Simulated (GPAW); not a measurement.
# Electron bands of PbS

Galena (PbS) in the cubic space group Fm3̄m, with a = 5.931 Å. The bands below were taken from a PBE calculation by GPAW (a plane-wave cutoff of 450 eV). Dots are the computed points. Zero is the top of the valence band.

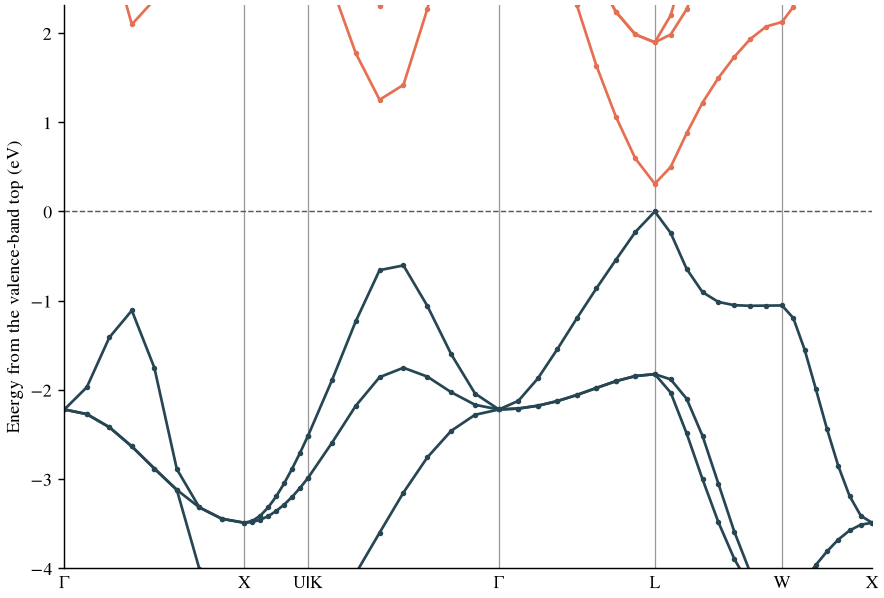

Both band edges lie at L on this path. The smallest gap on the path, 0.31 eV, is a vertical one to within 0.01 eV. Spin–orbit coupling is left out; with Pb in the crystal it would split and shift some of these bands, gaps included.

| point | highest filled (eV) | lowest empty (eV) | difference (eV) |
| --- | --- | --- | --- |
| Γ | −2.22 | 5.15 | 7.37 |
| X | −3.49 | 3.82 | 7.31 |
| U | −2.52 | 3.28 | 5.80 |
| K | −2.52 | 3.28 | 5.80 |
| L | 0.00 | 0.31 | 0.31 |
| W | −1.05 | 2.13 | 3.18 |

Some of these levels lie outside the frame of the plot.

Measured cost of this study's runs, whether or not they are used above (GPAW, PBE, PbS, 2 atoms, cutoff 450 eV), all on 8 MPI ranks of Intel Xeon Platinum 8488C (Sapphire Rapids), shared host:

| run | k-mesh | wall time |
| --- | --- | --- |
| SCF | 8×8×8 | 5.5 s |
| bands | – | 6.7 s |

Each time is that of one step. Some steps read the files of earlier runs, which need not all be listed here.
